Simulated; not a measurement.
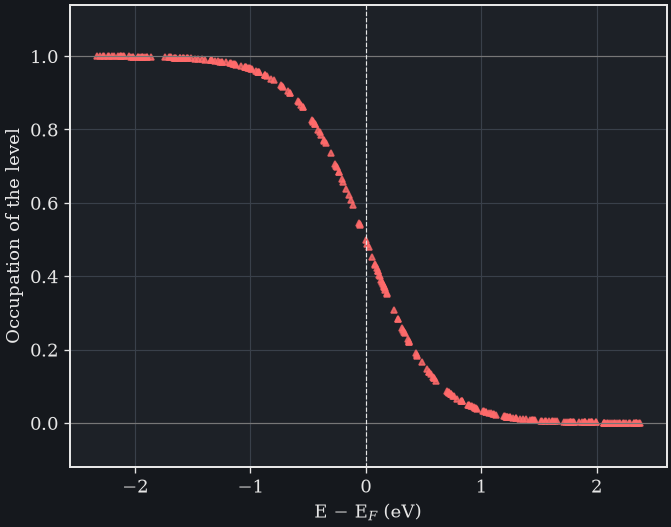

Occupations of the one-electron levels of the k mesh against their energy, from a run on Mg₃Zn, space group I4/mmm (No. 139), 4 atoms in the cell, with the program.

### Name the smearing function and its width.

Fermi-Dirac smearing with a width of 0.3 eV. The occupations stay between 0 and 1 and have long exponential tails; the slope at the Fermi level is 1/(4 × width).

### Is that width safe?

It is wide: energies, forces and moments pick up smearing errors, and small gaps get partly filled, so it should be reduced or extrapolated to zero width.

Timing: the run behind this (4 atoms in its input) took 12 s (wall time) on one thread of Arm Neoverse V2. The host was shared with other jobs. The program was a development build.
